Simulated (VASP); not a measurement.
# Structure of FeSi₂

Linzhiite (FeSi₂) in the tetragonal space group P4/mmm, with a = 2.658 Å and c = 5.094 Å. Cell and atoms were relaxed with PBEsol+U in VASP.

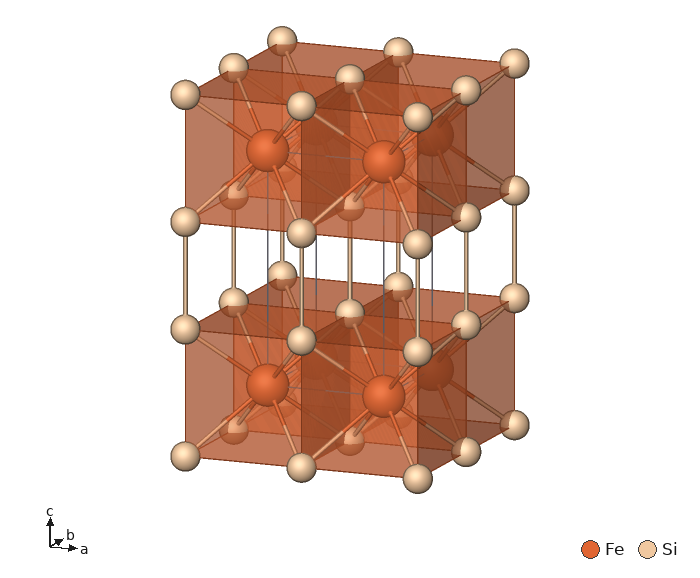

The Fe atoms sit inside the shaded polyhedra. Thin lines mark the conventional cell. Atoms beyond the cell are drawn where they complete the neighbours of those inside.

Around each Fe lie eight Si, at the corners of a cube, 2.33 Å away. The FeSi₈ cubes share faces and edges with one another. Each Si is bound to four Fe and one Si. The bonds link all atoms into one three-dimensional net.

With 1 formula unit in a cell of 36.0 Å³ the density is 5.17 g/cm³. The relaxed cell's volume is 2.6 % smaller than the measured one.

Run time: 48 s on 2 MPI ranks of AMD EPYC 7R43 (Zen 3), shared host (VASP, cell relaxation, PBEsol+U, spin-polarised, FeSi2, 3 atoms, k-mesh 8×8×5, cutoff 400 eV).
